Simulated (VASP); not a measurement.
# Neighbours in Ce, shell by shell

Ce (space group Fm3̄m, No. 225), a = 4.506 Å. This is the relaxed structure, by LDA in VASP.

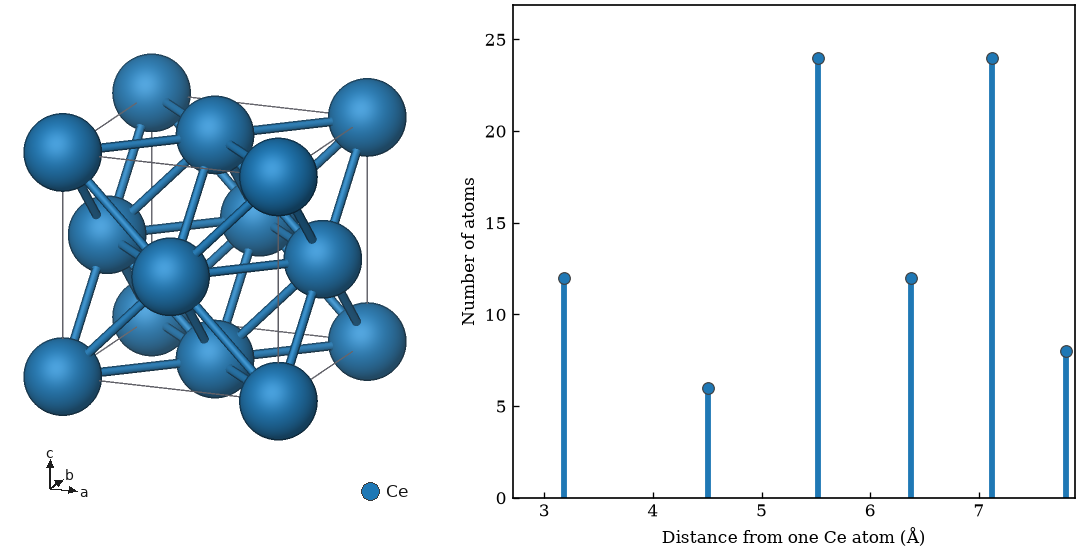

Counting outward from one Ce, the atoms come in shells: 12 Ce at 3.19 Å, 6 Ce at 4.51 Å, 24 Ce at 5.52 Å and 12 Ce at 6.37 Å. Twelve nearest neighbours, six at √2 and 24 at √3 times their distance mark a face-centred cubic lattice. A pair distribution function has its peaks at these distances, each broadened by the atoms' motion.

| distance (Å) | element | atoms |
| --- | --- | --- |
| 3.186 | Ce | 12 |
| 4.506 | Ce | 6 |
| 5.519 | Ce | 24 |
| 6.372 | Ce | 12 |
| 7.124 | Ce | 24 |
| 7.804 | Ce | 8 |

The run (VASP, cell relaxation, LDA, spin-polarised, Ce, 1 atom, k-mesh 16×16×16, cutoff 520 eV) took 69 s on 4 MPI ranks of Intel Xeon Platinum 8259CL at 2.50GHz (Skylake/Cascade Lake), shared host.
